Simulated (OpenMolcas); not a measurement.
## Multiconfigurational calculation, with input and output: Pr³⁺

- system: Pr³⁺, among 6 point charges of −1 e at 2.61 Å, octahedron (Oh), whose field is part of the energies.
- method: state-averaged SS-CASPT2, IPEA shift 0.25, imaginary shift 0.1 hartree, closed shells 5s 5p correlated, active space 2 electrons in the shell 4f, basis ANO-RCC-VDZP, DKH2 scalar Hamiltonian, spin-orbit coupling by RASSI with atomic mean-field integrals (OpenMolcas)

### Input file
```
&GATEWAY
Coord
1

Pr 0.0 0.0 0.0
Basis=ANO-RCC-VDZP
Group=XYZ
NoMove
AngMom=0.0 0.0 0.0
AMFI
XField
3 Angstrom 0
2.610000 0.000000 0.000000 -1.000000
0.000000 2.610000 0.000000 -1.000000
0.000000 0.000000 2.610000 -1.000000
&SEWARD
&RASSCF
FileOrb=start.orb
Symmetry=1
Spin=3
nActEl=2 0 0
Inactive=15 12
Ras2=0 7
CIRoot=21 21 1
SDav=21
CIMx=300
Iter=120 100
PrWF=0.3
OrbListing=Nothing
MaxOrb=0
>>> COPY $Project.JobIph JOB001
&RASSCF
FileOrb=start.orb
Symmetry=1
Spin=1
nActEl=2 0 0
Inactive=15 12
Ras2=0 7
CIRoot=28 28 1
SDav=28
CIMx=300
Iter=120 100
PrWF=0.3
OrbListing=Nothing
MaxOrb=0
CIOnly
>>> COPY $Project.JobIph JOB002
&RASSI
NrOfJobIphs=2 21 27
1 2 3 4 5 6 7 8 9 10 11 12 13 14 15 16 17 18 19 20 21
1 2 3 4 5 6 7 8 9 10 11 12 13 14 15 16 17 18 19 20 21 22 23 24 25 26 27
IphNames
JOB001
JOB002
EJob
SpinOrbit
DIPRint=1.0
SOCoupling=1000.0
Subsets=2
Property=9
'ANGMOM' 1 'ANGMOM' 2 'ANGMOM' 3 'MLTPL  1' 1 'MLTPL  1' 2 'MLTPL  1' 3
'AMFI' 1 'AMFI' 2 'AMFI' 3
SOProperty=3
'ANGMOM' 1 'ANGMOM' 2 'ANGMOM' 3
>>> COPY JOB001 $Project.JobIph
&CASPT2
Multistate=21 1 2 3 4 5 6 7 8 9 10 11 12 13 14 15 16 17 18 19 20 21
NoMult
Frozen=14 9
IPEA=0.25
Imaginary=0.1
MaxIter=60
WThr=0.0 0.3 0.05
PrWF=0.5
NoMix
>>> COPY JOB002 $Project.JobIph
&CASPT2
Multistate=27 1 2 3 4 5 6 7 8 9 10 11 12 13 14 15 16 17 18 19 20 21 22
23 24 25 26 27
NoMult
Frozen=14 9
IPEA=0.25
Imaginary=0.1
MaxIter=60
WThr=0.0 0.3 0.05
PrWF=0.5
NoMix
```

The file start.orb holds starting orbitals from an earlier step. A driver script formed the levels outside the program, from RASSI's spin-orbit matrix and the CASPT2 energies (for multi-state variants, the effective Hamiltonian), averaged over the components of each term or state. The log and the time are those of the CASPT2 step.

Run as:
```bash
OMP_NUM_THREADS=1 MOLCAS_MEM=2252 MOLCAS_PROJECT=a pymolcas a.inp > a.log  # once for each step of the input, in one work folder
```

### Output (extracts)
```
--- CASPT2 ---
Orbital specifications:
      -----------------------

      Symmetry species                           1   2
                                                ag  au
      Frozen orbitals                           14   9
      Inactive orbitals                          1   3
      Active orbitals                            0   7
      Secondary orbitals                        21  13
      Deleted orbitals                           0   0
      Number of basis functions                 36  32
Type of calculation                        SS-CASPT2
      Fock operator                              state-specific
      IPEA shift                                 0.25
      Real shift                                 0.00
      Imaginary shift                            0.10
      The input orbitals will be transformed to quasi-canonical
Reference energy:       -9232.1356214867
      E2 (Non-variational):      -0.2012143797
      Shift correction:          -0.0002041259
      E2 (Variational):          -0.2014185056
      Total energy:           -9232.3370399924
      Residual norm:              0.0000008962
      Reference weight:           0.94252
      Contributions to the CASPT2 correlation energy
      Active & Virtual Only:         -0.0034380484
      One Inactive Excited:          -0.0516188618
      Two Inactive Excited:          -0.1461574695
Reference energy:       -9232.1356214867
      E2 (Non-variational):      -0.2012077005
      Shift correction:          -0.0002040772
      E2 (Variational):          -0.2014117777
      Total energy:           -9232.3370332644
      Residual norm:              0.0000008938
      Reference weight:           0.94253
      Contributions to the CASPT2 correlation energy
      Active & Virtual Only:         -0.0034383990
      One Inactive Excited:          -0.0516121056
      Two Inactive Excited:          -0.1461571959
::    CASPT2 Root  1     Total energy:  -9232.33703999
::    CASPT2 Root  2     Total energy:  -9232.33703326
::    CASPT2 Root  3     Total energy:  -9232.33702837
::    CASPT2 Root  4     Total energy:  -9232.33642075
::    CASPT2 Root  5     Total energy:  -9232.33642659
::    CASPT2 Root  6     Total energy:  -9232.33642048
::    CASPT2 Root  7     Total energy:  -9232.33536404
::    CASPT2 Root  8     Total energy:  -9232.33542806
::    CASPT2 Root  9     Total energy:  -9232.33590343
::    CASPT2 Root 10     Total energy:  -9232.33589934
::    CASPT2 Root 11     Total energy:  -9232.33580051
::    CASPT2 Root 12     Total energy:  -9232.31365889
::    CASPT2 Root 13     Total energy:  -9232.31366989
::    CASPT2 Root 14     Total energy:  -9232.31365829
::    CASPT2 Root 15     Total energy:  -9232.31399517
::    CASPT2 Root 16     Total energy:  -9232.31406237
::    CASPT2 Root 17     Total energy:  -9232.31400276
::    CASPT2 Root 18     Total energy:  -9232.31425623
::    CASPT2 Root 19     Total energy:  -9232.22791015
::    CASPT2 Root 20     Total energy:  -9232.22791213
::    CASPT2 Root 21     Total energy:  -9232.22791888
--- CASPT2 ---
Orbital specifications:
      -----------------------

      Symmetry species                           1   2
                                                ag  au
      Frozen orbitals                           14   9
      Inactive orbitals                          1   3
      Active orbitals                            0   7
      Secondary orbitals                        21  13
      Deleted orbitals                           0   0
      Number of basis functions                 36  32
Type of calculation                        SS-CASPT2
      Fock operator                              state-specific
      IPEA shift                                 0.25
      Real shift                                 0.00
      Imaginary shift                            0.10
      The input orbitals will be transformed to quasi-canonical
Reference energy:       -9232.1045354886
      E2 (Non-variational):      -0.2012398135
      Shift correction:          -0.0002294068
      E2 (Variational):          -0.2014692203
      Total energy:           -9232.3060047089
      Residual norm:              0.0000000913
      Reference weight:           0.94199
      Contributions to the CASPT2 correlation energy
      Active & Virtual Only:         -0.0055021869
      One Inactive Excited:          -0.0496601229
      Two Inactive Excited:          -0.1460775038
Reference energy:       -9232.1043187685
      E2 (Non-variational):      -0.2045422138
      Shift correction:          -0.0009728695
      E2 (Variational):          -0.2055150834
      Total energy:           -9232.3098338519
      Residual norm:              0.0000002808
      Reference weight:           0.93669
      Contributions to the CASPT2 correlation energy
      Active & Virtual Only:         -0.0069138581
      One Inactive Excited:          -0.0514203434
      Two Inactive Excited:          -0.1462080123
::    CASPT2 Root  1     Total energy:  -9232.30600471
::    CASPT2 Root  2     Total energy:  -9232.30983385
::    CASPT2 Root  3     Total energy:  -9232.30788181
::    CASPT2 Root  4     Total energy:  -9232.30783187
::    CASPT2 Root  5     Total energy:  -9232.30593387
::    CASPT2 Root  6     Total energy:  -9232.30578156
::    CASPT2 Root  7     Total energy:  -9232.30517691
::    CASPT2 Root  8     Total energy:  -9232.30519419
::    CASPT2 Root  9     Total energy:  -9232.30501497
::    CASPT2 Root 10     Total energy:  -9232.25585347
::    CASPT2 Root 11     Total energy:  -9232.25586517
::    CASPT2 Root 12     Total energy:  -9232.25586495
::    CASPT2 Root 13     Total energy:  -9232.25389191
::    CASPT2 Root 14     Total energy:  -9232.25388666
::    CASPT2 Root 15     Total energy:  -9232.23065765
::    CASPT2 Root 16     Total energy:  -9232.22975619
::    CASPT2 Root 17     Total energy:  -9232.23015387
::    CASPT2 Root 18     Total energy:  -9232.23008521
::    CASPT2 Root 19     Total energy:  -9232.22940203
::    CASPT2 Root 20     Total energy:  -9232.22940548
::    CASPT2 Root 21     Total energy:  -9232.22940153
::    CASPT2 Root 22     Total energy:  -9232.22935458
::    CASPT2 Root 23     Total energy:  -9232.22475102
::    CASPT2 Root 24     Total energy:  -9232.22475100
::    CASPT2 Root 25     Total energy:  -9232.22475020
::    CASPT2 Root 26     Total energy:  -9232.22710541
::    CASPT2 Root 27     Total energy:  -9232.22710980
```

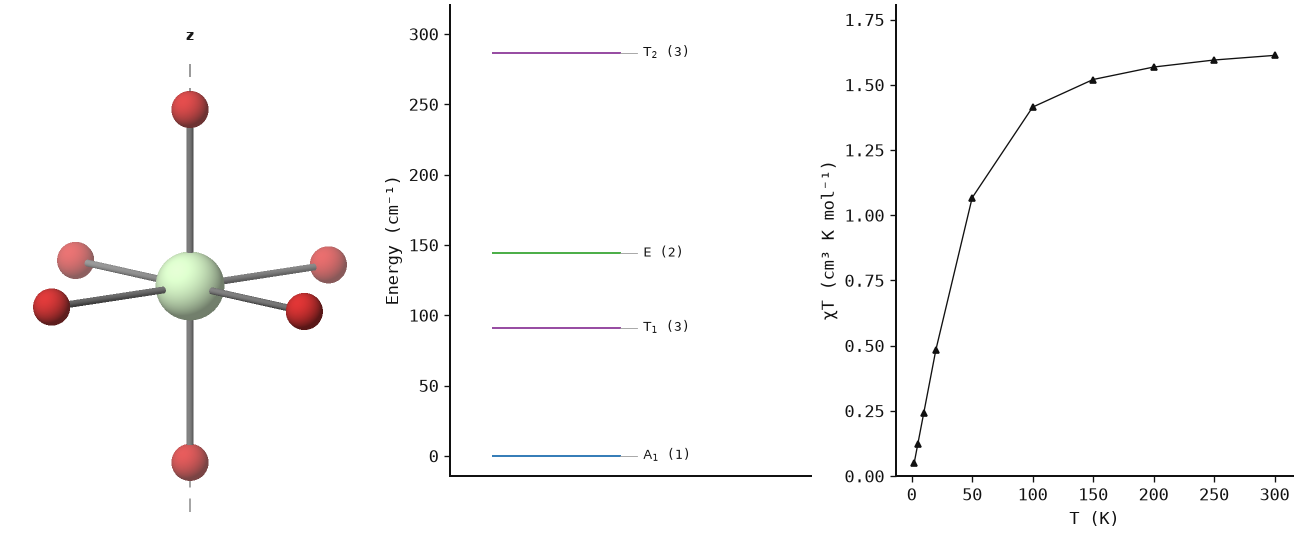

Figure 1. Pr³⁺ (4f²) among 6 point charges of −1 e at 2.61 Å, arranged as: octahedron (Oh), with its levels and susceptibility. Labels give the representation in O, Td, D4 or D3 as the site allows (double group for half-integer spin) where it could be assigned and, in brackets, the degeneracy; spin-free states, where drawn, share the zero of the spin-orbit levels. Powder susceptibility by Van Vleck's formula. The ground level is A₁, non-degenerate, 97 % from states of spin multiplicity 3 (of the 28 states of multiplicity 1, 27 enter the spin-orbit step), effective J = 4.00, with |mJ| = 0 the largest share (58 %). The next level lies at 91 cm⁻¹ (T₁). The lowest J multiplet spreads over 286 cm⁻¹. χT is 0.0485 cm³ K mol⁻¹ at 2 K and 1.61 at 300 K, an effective moment of 3.59 μB.

### Key numbers

- outcome: converged; degenerate states are split by up to 439 cm⁻¹
- energy of the lowest spin-free term: −9232.33703 hartree
- energy of the lowest spin-orbit level: −9232.34926 hartree
- CASPT2 correlation energy: −0.2014 hartree
- largest spread among components of a term: 439.4 cm⁻¹
- lowest reference weight: 0.927
- hardware: 1 thread of Arm Neoverse V1, 24 GiB of memory available, shared host
- wall time: 11 s

### Notes

The components of ¹T1, which symmetry makes degenerate, are split by 439 cm⁻¹ in CASPT2, and those of 1 more by over 50 cm⁻¹. This is an artefact; the levels of such states rest on averages and are uncertain by about as much. Caveats: point charges have no covalency.
